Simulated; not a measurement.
# Charge state 0 of H_i (bond centre, by P) in GaP (F-43m)

Aim: the structure, spin and electronic states of H_i (bond centre, by P) in GaP (F-43m) with charge 0. The model is a cell of 54 host atoms with 1 H put in.

Calculated with an electronic-structure code; plane-wave PAW DFT, r2SCAN and HSE06; relaxation and single points of a defect supercell.

## (1) Set-up

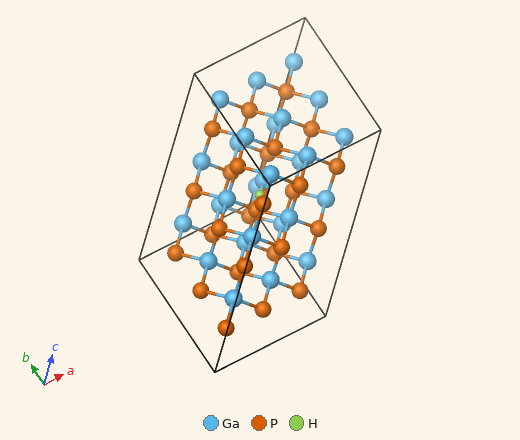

The starting structure, seen from a free direction (gallium blue, phosphorus orange, hydrogen green).

The cell holds 55 atoms: 27 Ga, 27 P and 1 H. Cell: a = 11.565 Å, b = 11.565 Å, c = 11.565 Å, α = 60.0°, β = 60.0°, γ = 60.0°. It derives from GaP (space group F-43m). Nearest the centre at fractional (0.625, 0.625, 0.292): H55 at 0.00 Å, Ga51 at 1.18 Å, P26 at 1.18 Å, P28 at 2.97 Å, Ga49 at 2.97 Å, P44 at 2.97 Å, P32 at 2.97 Å, Ga45 at 2.97 Å.

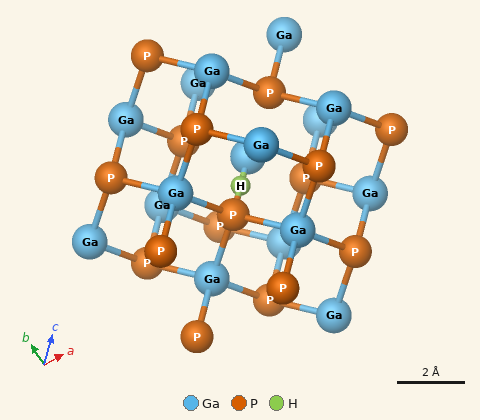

The atoms within 5 Å of the centre.

As a file:

```xyz
55
Lattice="0.0000 8.1774 8.1774 8.1774 0.0000 8.1774 8.1774 8.1774 0.0000" Properties=species:S:1:pos:R:3 pbc="T T T"
Ga    0.0000    0.0000    0.0000
P     4.0887    4.0887    4.0887
Ga    2.7258    2.7258    0.0000
P     6.8145    6.8145    4.0887
Ga    5.4517    5.4517    0.0000
P     9.5404    9.5404    4.0887
Ga    2.7258    0.0000    2.7258
P     6.8145    4.0887    6.8145
Ga    5.4516    2.7258    2.7258
P     9.5403    6.8145    6.8145
Ga    8.1774    5.4517    2.7258
P    12.2662    9.5404    6.8145
Ga    5.4517    0.0000    5.4517
P     9.5404    4.0887    9.5404
Ga    8.1774    2.7258    5.4517
P    12.2662    6.8145    9.5404
Ga   10.9033    5.4517    5.4517
P    14.9920    9.5404    9.5404
Ga    0.0000    2.7258    2.7258
P     4.0887    6.8145    6.8145
Ga    2.7258    5.4516    2.7258
P     6.8145    9.5403    6.8145
Ga    5.4517    8.1774    2.7258
P     9.5404   12.2662    6.8145
Ga    2.7258    2.7258    5.4516
P     6.8145    6.8145    9.5403
Ga    5.4516    5.4516    5.4516
P     9.5403    9.5403    9.5403
Ga    8.1774    8.1774    5.4516
P    12.2662   12.2662    9.5403
Ga    5.4517    2.7258    8.1774
P     9.5404    6.8145   12.2662
Ga    8.1774    5.4516    8.1774
P    12.2662    9.5403   12.2662
Ga   10.9033    8.1774    8.1774
P    14.9920   12.2662   12.2662
Ga    0.0000    5.4517    5.4517
P     4.0887    9.5404    9.5404
Ga    2.7258    8.1774    5.4517
P     6.8145   12.2662    9.5404
Ga    5.4517   10.9033    5.4517
P     9.5404   14.9920    9.5404
Ga    2.7258    5.4517    8.1774
P     6.8145    9.5404   12.2662
Ga    5.4516    8.1774    8.1774
P     9.5403   12.2662   12.2662
Ga    8.1774   10.9033    8.1774
P    12.2662   14.9920   12.2662
Ga    5.4517    5.4517   10.9033
P     9.5404    9.5404   14.9920
Ga    8.1774    8.1774   10.9033
P    12.2662   12.2662   14.9920
Ga   10.9033   10.9033   10.9033
P    14.9920   14.9920   14.9920
H     7.4960    7.4960   10.2218
```

Screening for the image-charge correction: ε∞ = 10.68, ε0 = 12.72, computed on the host (DFPT, PBEsol).

The cell's shortest repeat is 11.6 Å.

The total moment is held at 1 μB.

## (2) Geometry, r2SCAN

Each atom starts 0.05 Å or so off its site in a random direction: a symmetric start keeps its symmetry, and would miss off-centre moves and Jahn–Teller distortions. Forces are taken on a 2×2×2 shifted mesh. The electron count is odd, so at least one spin is unpaired; this run locks the moment at 1 μB.

q0_M1.relax/input.yaml reads:

```yaml
crystal:
  lattice:
    - [0.0, 2.7258125, 2.7258125]
    - [2.7258125, 0.0, 2.7258125]
    - [2.7258125, 2.7258125, 0.0]
  atoms:
    - { symbol: Ga, position: [0.0, 0.0, 0.0] }
    - { symbol: P, position: [0.75, 0.75, 0.75] }
  supercell: [3, 3, 3]
  defects: [{ interstitial: { symbol: H, position: [0.625, 0.625, 0.291667] } }]
basis:
  ecutwfc: 500
  xc_grid: 2
hamiltonian:
  xc: r2scan
  pseudopotentials: { kind: paw, paw: { folder: soft_1 } }
kpoints:
  mp_grid: { grid: [2, 2, 2], shift: [0.5, 0.5, 0.5] }
magnetization:
  spin_polarized: true
  initial_magnetization: 1
  spin_locking: { lock_magnetization: hard }
scf:
  occupations: { method: fixed }
  max_iter: 60
output:
  forces: true
  charged_corrections:
    epsilon: 10.68
    static_epsilon: 12.72
    defect_position: [0.625, 0.625, 0.291667]
relax:
  f_tol: 0.02
  max_steps: 60
  random_displacement: { amplitude: 0.05, seed: 173 }
checkpoint:
  write: "../q0_M1.relax.run"
  compress: false
  write_wavefunctions: true
  write_every: 100000
```

Command:

```sh
dft run input.yaml --threads 32 --pin off --max-ram 84787MiB --backend cuda --events-out ev --progress --plain --runs-dir out --max-vram 78GiB
```

Numbers of over 12 decimals in the logs are rounded to 6 here.

Output:

```text
[... repeated set-up lines and file paths are left out, and long positions are rounded to six places ...]
Warning: This run holds its total moment fixed (magnetization.spin_locking.lock_magnetization: hard) and mixes its density by anderson or broyden (scf.mixing.algorithm, typed or taken by auto). [...]
Engine: dft, aarch64-unknown-linux-gnu
Pseudopotentials: kind: paw
Pseudopotential: Ga, paw, valence charge 13, recommended cutoff 500 eV (meta_gga), soft_1/Ga.paw
Pseudopotential: P, paw, valence charge 5, recommended cutoff 500 eV (meta_gga), soft_1/P.paw
Pseudopotential: H, paw, valence charge 1, recommended cutoff 500 eV (meta_gga), soft_1/H.paw
Functional definition: r2SCAN
  parameter k0 = 0.174
  parameter k1 = 0.065
  parameter a1 = 4.9479
  exchange = r2scan_x(k0 = k0, k1 = k1, a1 = a1)
  correlation = r2scan_c
[...]
Crystal: 55 atoms, lattice volume = 1093.658 Å³
Basis set: ecut = 500 eV, 27725 PW (Γ), exchange–correlation on 180×180×180 points (8 copies of the dense FFT grid, shifted against one another)
Bands: 299, of which v1, the nominal top of the filled ones, is band 244 counted from 1 (243 counted from 0)
Symmetry: 1 space group operations
k-points: 4 of 8 (time reversal used)
Non-local potential: Ga, projectors of the file, l = 0: 2, l = 1: 2, l = 2: 3, l = 3: 1
Non-local potential: P, projectors of the file, l = 0: 2, l = 1: 2, l = 2: 1
Non-local potential: H, projectors of the file, l = 0: 2, l = 1: 1
PAW form: soft (Blöchl's): semilocal exchange-correlation on the pseudo side does not see the compensation charge
PAW frozen core: Ga, regenerated for the run's functional (the file was generated under x = pbe(κ = 0.804, μ = 0.219515), c = pbe(β = 0.066725))
PAW frozen core: P, regenerated for the run's functional (the file was generated under x = pbe(κ = 0.804, μ = 0.219515), c = pbe(β = 0.066725))
PAW one-centre angular grid: Ga, 590 points (default); XC on 160 Gauss nodes
PAW one-centre angular grid: P, 302 points (default); XC on 160 Gauss nodes
PAW one-centre angular grid: H, 302 points (default); XC on 160 Gauss nodes
Initial density: superposition of atomic densities (chi_scale 0.1, normalization cell)
Starting moments: Σ|m| = 1 μB on 55 of 55 sites
Initial wavefunctions: pseudopotential atomic-orbital guess
[...]
Functional: x = r2scan, c = r2scan; τ floored in thin density (d = 2e-4 eV/Å³)
SCF iter   1: F=—  HF=-122872.240161 eV  |Δ(HF+E_count)|=         —  Δρ=2.59e-2 (↑2.47e-2 ↓2.59e-2)  dr2=2.39e1  dr2_τ=1.62e-1  dr2_m=1.96e-2  M=1.000 μB ∫|m|=1.009 μB  Hψ=8328
preconditioner: auto → Resta (q_TF=auto, 2.384 Å⁻¹)  ε∞=4.0  [insulator: Δε(μ)=0.027 eV  Ē_g=14.273 eV  n_scr=258 (ndim 8)  ℏωp=24.8 eV  f_vac=0.000  ε∞_Penn≈4.0]
spin=Collinear: Resta preconditioning applied to the charge; magnetization (m = ρ↑ − ρ↓) channel mixes plain (no charge-response kernel on spin).
SCF iter   2: F=—  HF=-122871.061168 eV  |Δ(HF+E_count)|=    1.18e0  Δρ=1.93e-2 (↑1.93e-2 ↓1.91e-2)  dr2=1.22e1  dr2_τ=2.08e-2  dr2_m=6.86e-4  M=1.000 μB ∫|m|=1.036 μB  Hψ=2681  κ⁻¹=1.0e0(r=1)
[...]
SCF iter  11: F=-122871.234560 eV  HF=-122871.234556 eV  |Δ(HF+E_count)|=   8.66e-6  Δρ=1.01e-5 (↑9.00e-6 ↓1.01e-5)  dr2=1.93e-6  dr2_τ=2.06e-8  dr2_m=3.11e-8  M=1.000 μB ∫|m|=1.051 μB  Hψ=8271
SCF 1 converged in 11 iterations: F = -122871.234560 eV  dr2 = 1.93e-6
  greatest PAW one-centre occupation: 0.995 electrons in one spin orbital (limit 2), on the Ga atom at site 50 (counted from 0), in its partial waves of l = 2
relax step   1: F+E_penalty+E_count = -122871.23456032 eV  Δ(F+E_penalty+E_count) = +0.000e0 eV  max|allowed force component| = 8.699e0 eV/Å  Δτ_max = 0.0000 Å  (11 SCF iters, dr2 threshold 1.00e-5 eV, accepted)
[... the SCF cycles and remarks between the steps are left out from here to the last step ...]
relax step   2: F+E_penalty+E_count = -122874.90185440 eV  Δ(F+E_penalty+E_count) = -3.667e0 eV  max|allowed force component| = 4.385e0 eV/Å  Δτ_max = 0.1945 Å  (8 SCF iters, dr2 threshold 1.00e-4 eV, accepted)
relax step   3: F+E_penalty+E_count = -122876.54489259 eV  Δ(F+E_penalty+E_count) = -1.643e0 eV  max|allowed force component| = 1.405e0 eV/Å  Δτ_max = 0.2000 Å  (9 SCF iters, dr2 threshold 1.00e-4 eV, accepted)
relax step   4: F+E_penalty+E_count = -122876.90004147 eV  Δ(F+E_penalty+E_count) = -3.551e-1 eV  max|allowed force component| = 4.956e-1 eV/Å  Δτ_max = 0.2000 Å  (7 SCF iters, dr2 threshold 1.00e-4 eV, accepted)
relax step   5: F+E_penalty+E_count = -122876.95277657 eV  Δ(F+E_penalty+E_count) = -5.274e-2 eV  max|allowed force component| = 1.253e-1 eV/Å  Δτ_max = 0.1658 Å  (7 SCF iters, dr2 threshold 2.52e-5 eV, accepted)
relax step   6: F+E_penalty+E_count = -122876.96025522 eV  Δ(F+E_penalty+E_count) = -7.479e-3 eV  max|allowed force component| = 7.242e-2 eV/Å  Δτ_max = 0.0295 Å  (7 SCF iters, dr2 threshold 1.00e-6 eV, accepted)
[...]
SCF 7 converged in 8 iterations: F = -122876.961202 eV  dr2 = 1.63e-8
relax step   7: F+E_penalty+E_count = -122876.96120213 eV  Δ(F+E_penalty+E_count) = -9.469e-4 eV  max|allowed force component| = 9.294e-3 eV/Å  Δτ_max = 0.0137 Å  (8 SCF iters, accepted)
[...]
NSCF: frozen V_eff on 4 k-points
the band table was solved once a step of the walk had ended and its energy, with any forces and stress, was formed, with the checks that follow a solve (11617 applications of the Hamiltonian). They found nothing against the state; [...]
[...]
iter 1 solved again at ethr=3.39e-12 eV; its pass at ethr=3.10e-3 eV (dr2=1.65e-8 eV) is discarded
SCF iter   1: F=—  HF=-122876.961202 eV  |Δ(HF+E_count)|=         —  Δρ=6.89e-7 (↑6.89e-7 ↓6.87e-7)  dr2=1.63e-8  dr2_τ=9.63e-11  dr2_m=3.95e-10  M=1.000 μB ∫|m|=1.126 μB  Hψ=8588
[...]
SCF iter   2: F=-122876.961202 eV  HF=-122876.961202 eV  |Δ(HF+E_count)|=   9.95e-9  Δρ=5.18e-7 (↑5.18e-7 ↓5.18e-7)  dr2=1.00e-8  dr2_τ=4.96e-11  dr2_m=2.52e-11  M=1.000 μB ∫|m|=1.126 μB  Hψ=4952
SCF 8 converged in 2 iterations: F = -122876.961202 eV  dr2 = 1.00e-8
[...]
NSCF: frozen V_eff on 4 k-points
the band table was solved once a step of the walk had ended and its energy, with any forces and stress, was formed, with the checks that follow a solve (8582 applications of the Hamiltonian). They found nothing against the state; [...]
SCF converged after 2 iterations
Stability not checked: this state was not tested for a lower state beside it, because the mixer in use, unlike msr1, does not test its closes by its own steps (another_mixer; see scf.mixing.algorithm and scf.lower_state_search)
Magnetization: 1.0000 μB (244.0000 up, 243.0000 down)
Absolute magnetization: 1.1262 μB (∫|ρ↑−ρ↓|, with the PAW one-centre terms)
Spin contamination: 0.0059 ħ² per cell (⟨S²⟩ above its minimum at these occupations)
Per-site moments (μB) at R_I (Å): [(0.000293687, 0.973209), (-0.000331121, 0.973639), (0.00121111, 0.973583), [... 6 left out ...]
Free energy (F): -122876.961202 eV
Harris-Foulkes:  -122876.961202 eV  (|F-HF|=1.12e-8)
Internal energy: -122876.961202 eV  (E = F + TS)
E sigma→0 (E₀):  -122876.961202 eV
Fermi energy:    8.355931 (↑ 8.355931, ↓ 6.750763) eV
--- Per-component energies (eV) ---
  E_band       = -1827.820496
  E_kinetic    = 4883.259759
  E_local      = -45379.881023  (includes V_loc(G=0)·N_el)
  E_nonlocal   = -1593.502805
  E_hartree    = 27533.897858
  E_xc         = -3406.967679
  E_vxc        = -3342.127170  (∫ρ·V_xc dr)
  E_paw        = -69471.956757  (= ΣΔE_a)
  E_vpaw       = -11623.612754  (= ΣTr[D̂ρ^β])
  E_aug_tail   = 0.000753  (compensation charges beyond the density's cutoff)
  E_vtau       = 160.246797  (kinetic-family band-sum trace: ∫τ·v_τ [+ j·A + Jᵃ·Aᵃ] dr)
  E_ewald      = -35421.725804
  E_core_change = -20.085504  (= ΣΔE_core)
  E_smearing   = -0.000000  (= −TS)
  E_closure    = -0.000000  (closes the sum)
  Σ components = -122876.961202   (vs F -122876.961202, Δ=0.00e0)
--- Forces (eV/Å), atoms counted from 1 ---
  atom   1  Ga    -0.00023708    -0.00059352     0.00158716
  atom   2  P      0.00006106     0.00006731     0.00134009
  [... 4 atoms left out ...]
  [... 49 more lines of this table ...]
  max |Σ_I F_I| component: 1.15e-3 eV/Å
--- Band table (eV; the first three rows and the last of 8) ---
  k-point 0 ↑: bands = ["-8.2230", "-8.2229", "-8.2195", "-8.2179", "-8.2157", "-8.2156", "-8.2068", "-8.2061", "-8.2057", "-8.2057", [... rest cut ...]
  k-point 1 ↑: bands = ["-8.2298", "-8.2246", "-8.2227", "-8.2173", "-8.2155", "-8.2104", "-8.2070", "-8.2066", "-8.2030", "-8.2025", [... rest cut ...]
--- Relaxed structure (7 steps of the walk, 7 accepted, 0 SCFs on fresh bases) ---
  F+E_penalty+E_count = -122876.96120213 eV   max|allowed force component| = 9.294e-3 eV/Å
  atoms:
    - { symbol: Ga, position: [0.000258, 8.189956630404846e-5, 0.001370] }
    - { symbol: P, position: [0.249652, 0.249473, 0.250661] }
    [... 4 atoms left out ...]
  [... 49 more lines of this table ...]
```

Elapsed: 21 s, on 1 × NVIDIA GB200 with 32 threads of Arm Neoverse V2, shared host; peak memory 5 GiB; 1.8 min of CPU time.

The steps of the relaxation:

```csv
step,energy less that of the first step (eV),largest force component (eV/Å)
1,0.0000,8.6987
2,-3.6673,4.3846
3,-5.3103,1.4052
4,-5.6655,0.4956
5,-5.7182,0.1253
6,-5.7257,0.0724
7,-5.7266,0.0093
```

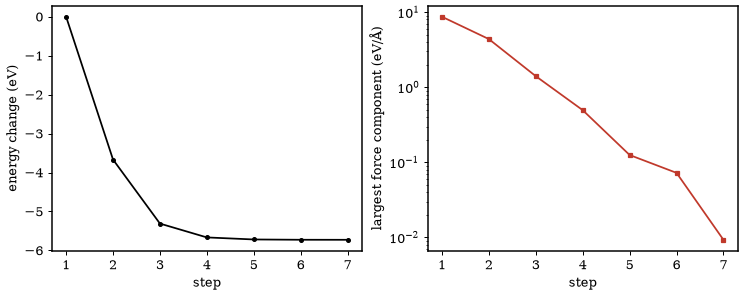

Energy and largest force along the relaxation.

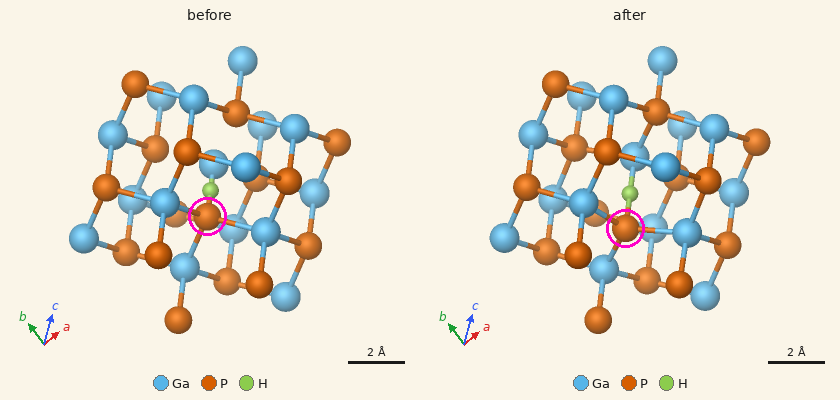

Before and after: the atoms that start within 5 Å of the centre. P26, which moves most, is ringed if it is among them.

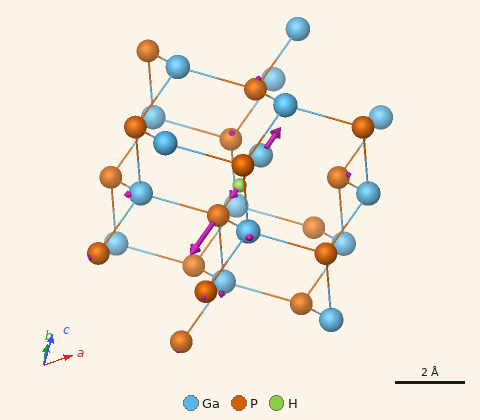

Displacements in the relaxation from the typed sites near the centre, exaggerated, the mean shift taken out; the longest in the cell stands for 0.54 Å.

The atoms that moved most (Å, from the sites as typed, ahead of the random displacement, the mean shift of all atoms taken out):

```csv
atom,dx,dy,dz,length
P26,-0.311,-0.311,-0.311,0.539
Ga51,0.197,0.197,0.197,0.341
H55,-0.088,-0.089,-0.091,0.155
Ga33,0.020,-0.063,-0.064,0.092
Ga45,-0.063,0.020,-0.063,0.091
Ga49,-0.062,-0.063,0.021,0.091
P28,0.043,0.043,-0.001,0.061
P32,0.042,-0.001,0.043,0.060
```

The largest force component ends at 0.0093 eV/Å, within the tolerance of 0.02 eV/Å. The energy fell by 5.73 eV, counted from the randomly displaced start.

Neighbours of H55 at the end:

```csv
atom,distance (Å)
P26,1.564
Ga51,1.676
Ga33,2.961
Ga45,2.962
Ga49,2.963
P28,3.133
P32,3.134
P44,3.135
```

(Part 1 of 2 ends here.)

[Logs are printed without paths, hosts, clocks, repeated set-up lines and the standing remarks that a program may print on its own settings, such as how far it seeks lower states.]

[Hosts, paths, dates, database ids (printed as entryN), source tags and the programs' standing remarks are cut or masked in the printed files.]

[A defect's name tells the site on which it was built; relaxed atoms can leave that site.]

[For some hosts the program warned that the k-mesh of the response run may be too coarse for force constants and the static dielectric constant; such warnings are not shown here.]
